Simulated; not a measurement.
# TaC+ (singlet): one geometry, many settings

What do other methods and options give for TaC+ (singlet) at this geometry, and how long do they take?

The runs use an electronic-structure code, Gaussian basis; the settings change from run to run.

3 further runs of the same task are left out: 1 for a known fault of the program, 2 that didn't finish.

**1. The system**

The geometry is a PBE0/def2-TZVP stationary point (not a proven minimum). No spin-orbit coupling is included. Elements past krypton take def2 core potentials.

2 atoms, charge 1, spin multiplicity 1.

Atoms are counted from 1 here; the program's logs count them from 0.

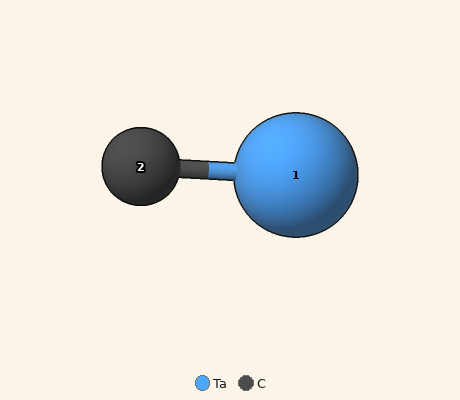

The structure; tantalum blue, carbon dark grey; atoms are numbered from 1 in the order of the file.

Coordinates:

```xyz
2

Ta    0.00000    0.00000    0.00000
C     0.00000    0.00000    1.66540
```

**2. CCSD(T) on UHF/def2-mTZVP**

in.yaml reads:

```yaml
crystal:
  periodic: [false, false, false]
  atoms:
    - {symbol: Ta, position_ang: [0.000000, 0.000000, 0.000000]}
    - {symbol: C, position_ang: [0.000000, 0.000000, 1.665400]}
basis:
  gaussian: {orbitals: def2-mTZVP}
total_charge: 1
magnetization: {spin_polarized: true, initial_magnetization: 0}
correlation: {method: ccsd_t, electrons: valence}
accuracy: high
scf: {lower_state_search: off}
```

Command:

```console
$ dft run in.yaml --threads 1 --pin off --events-out ev --progress --plain --max-ram 2393MiB
```

The program printed, shortened:

```text
Functional definition: HF
  name "HF"
  cite "Fock, Z. Phys. 61, 126 (1930) doi:10.1007/BF01340294"
  parent pbe
[...]
1086 factors; integrals over basis functions are off by at most 1.0e-7 eV
[...]
mean field -2550.44534613 eV, -93.7271377165 hartree, gradient 2.7e-8 eV, S^2 0.000000; 0 other end points of the search recorded, 0 dependent functions left out
1 core orbitals not correlated: weight in the atoms' cores, before any rotation towards them, 1.000 or more for the frozen orbitals, at most 0.000 for the correlated occupied ones
reference -2550.44534613 eV, -93.7271377165 hartree; 8, 8 occupied and 46, 46 virtual orbitals, 1086 factors
second order -10.63716720 eV of doubles, -0.00000000 eV of singles
cycle   1  -9.17738668 eV  change     1.5e0 eV  update   1.7e-1
[...]
cycle  28  -10.06083744 eV  change  -7.0e-10 eV  update  5.5e-10
perturbative correction -0.63497055 eV, -0.0233347374 hartree
Total energy: -2561.14115413 eV, -94.1202014103 hartree
Checks for a lower state left out: stability, starts, cluster_reference, orbital_swaps, neighbouring_geometries, increment
```

Run time: 5.5 s. Hardware: 1 thread of Arm Neoverse V2, shared host; peak memory 0.28 GiB.

From the report: ⟨S²⟩ of the determinant 0.000 (pure singlet: 0.00); correlation -10.6958 eV; T1 0.035; largest double amplitude 0.13.

**3. MP2 on RHF/def2-TZVP**

in.yaml reads:

```yaml
crystal:
  periodic: [false, false, false]
  atoms:
    - {symbol: Ta, position_ang: [0.000000, 0.000000, 0.000000]}
    - {symbol: C, position_ang: [0.000000, 0.000000, 1.665400]}
basis:
  gaussian: {orbitals: def2-TZVP}
total_charge: 1
magnetization: {spin_polarized: false}
correlation: {method: mp2, electrons: outside_noble_gas}
scf: {lower_state_search: off}
output: {forces: true}
```

Launched as before.

The program printed, shortened:

```text
Functional definition: HF
  name "HF"
  cite "Fock, Z. Phys. 61, 126 (1930) doi:10.1007/BF01340294"
  parent pbe
[...]
571 factors; integrals over basis functions are off by at most 7.7e-4 eV
[...]
mean field -2551.08506991 eV, -93.7506471318 hartree, gradient 3.1e-6 eV, S^2 0.000000; 0 other end points of the search recorded, 0 dependent functions left out; unrestricted orbitals would lower it
5 core orbitals not correlated: weight in the atoms' cores, before any rotation towards them, 0.988 or more for the frozen orbitals, at most 0.008 for the correlated occupied ones
reference -2551.08506991 eV, -93.7506471318 hartree; 4, 4 occupied and 62, 62 virtual orbitals, 571 factors
second order -8.03957158 eV of doubles, -0.00000000 eV of singles
[...]
Total energy: -2559.12464150 eV, -94.0460959381 hartree
Atom 0 at     0.000000     0.000000     0.000000 Å, force    -0.000000    -0.000000    -3.926183 eV/Å
Atom 1 at     0.000000     0.000000     1.665400 Å, force     0.000000     0.000000     3.926183 eV/Å
Dipole moment:     0.000000    -0.000000    -1.026641 e Å
Checks for a lower state left out: starts, cluster_reference, orbital_swaps, neighbouring_geometries, increment
```

Run time: 0.87 s. Hardware: 1 thread of Arm Neoverse V2, shared host.

**4. CCSD on UHF/def2-SVPD**

in.yaml reads:

```yaml
crystal:
  periodic: [false, false, false]
  atoms:
    - {symbol: Ta, position_ang: [0.000000, 0.000000, 0.000000]}
    - {symbol: C, position_ang: [0.000000, 0.000000, 1.665400]}
basis:
  gaussian: {orbitals: def2-SVPD}
total_charge: 1
magnetization: {spin_polarized: true, initial_magnetization: 0}
correlation: {method: ccsd, electrons: all}
scf: {lower_state_search: off}
```

Launched as before.

The program printed, shortened:

```text
Functional definition: HF
  name "HF"
  cite "Fock, Z. Phys. 61, 126 (1930) doi:10.1007/BF01340294"
  parent pbe
[...]
522 factors; integrals over basis functions are off by at most 8.9e-4 eV
[...]
mean field -2549.63439291 eV, -93.6973357351 hartree, gradient 3.6e-6 eV, S^2 0.000000; 0 other end points of the search recorded, 0 dependent functions left out
reference -2549.63439291 eV, -93.6973357351 hartree; 9, 9 occupied and 46, 46 virtual orbitals, 522 factors
second order -10.90788194 eV of doubles, -0.00000000 eV of singles
cycle   1  -9.27929870 eV  change     1.6e0 eV  update   1.8e-1
[...]
cycle  14  -10.17579283 eV  change    3.6e-6 eV  update   7.4e-6
Total energy: -2559.81018574 eV, -94.0712892244 hartree
Checks for a lower state left out: stability, starts, cluster_reference, orbital_swaps, neighbouring_geometries, increment
```

It took 1.7 s on 1 thread of Arm Neoverse V2, shared host.

From the report: ⟨S²⟩ of the determinant 0.000 (pure singlet: 0.00); correlation -10.1758 eV; T1 0.035; largest double amplitude 0.11.

**5. The runs in one table**

| level | correlated | functions | energy (eV) | time |
| --- | --- | --- | --- | --- |
| CCSD(T) on UHF/def2-mTZVP | valence | 55 | -2561.1412 | 5.5 s |
| MP2 on RHF/def2-TZVP | outside noble gas | 71 | -2559.1246 | 0.87 s |
| CCSD on UHF/def2-SVPD | all | 55 | -2559.8102 | 1.7 s |

**6. Outcome**

| quantity | value |
| --- | --- |
| runs | 3 |
| quickest | MP2 on RHF/def2-TZVP, 0.87 s |
| slowest | CCSD(T) on UHF/def2-mTZVP, 5.5 s |

In words: Total energies in different bases, with other cores or another treatment of relativity can't be set against each other. CCSD(T) on UHF/def2-mTZVP took 6 times as long as MP2 on RHF/def2-TZVP; the jobs differ in more than the method.
